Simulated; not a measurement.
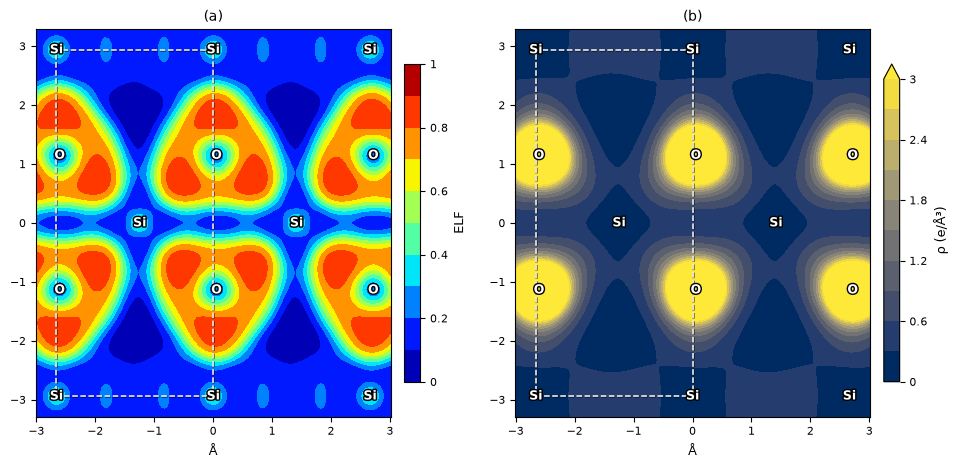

Figure 1: SiO₂. (a) electron localisation function; (b) valence electron density on the (110) plane of the conventional cell.

Space group P2₁2₁2; a point of a scan over the structure, not its minimum; a structure from a database of computed crystals, not necessarily the ambient phase; not relaxed (largest force 0.6 eV/Å); PAW files of the earlier set (soft_1).

Method: DFT LDA, scalar-relativistic, plane waves, PAW.

Q: What do the fields say about this system?

A:
- The plane passes through Si and O nuclei.
- Si–O (1.74 Å): ρ at the midpoint is about 1 e/Å³; the ELF peaks at about 0.85 between the atoms.
- Si–O (1.80 Å): ρ at the midpoint is about 0.86 e/Å³; the ELF peaks at about 0.85 between the atoms.
- Between the atoms the lowest density in this plane is 0.1 e/Å³.

Q: Metal or insulator at this level of theory?

A: It is gapped, with a Kohn–Sham gap of 5.8 eV on the k-point mesh (the band edges may lie off the mesh, which would make the gap smaller).

Cost: the LDA single point behind this (6 atoms in its input) took 13 s of wall time on 2 threads of Arm Neoverse N1, with a peak memory of 0.38 GiB. Command: `dft run input.yaml --threads 2 --pin off --max-ram 4096MiB --backend cpu --events-out ev --progress --plain --runs-dir out`. The host was shared, and the program was a development build.
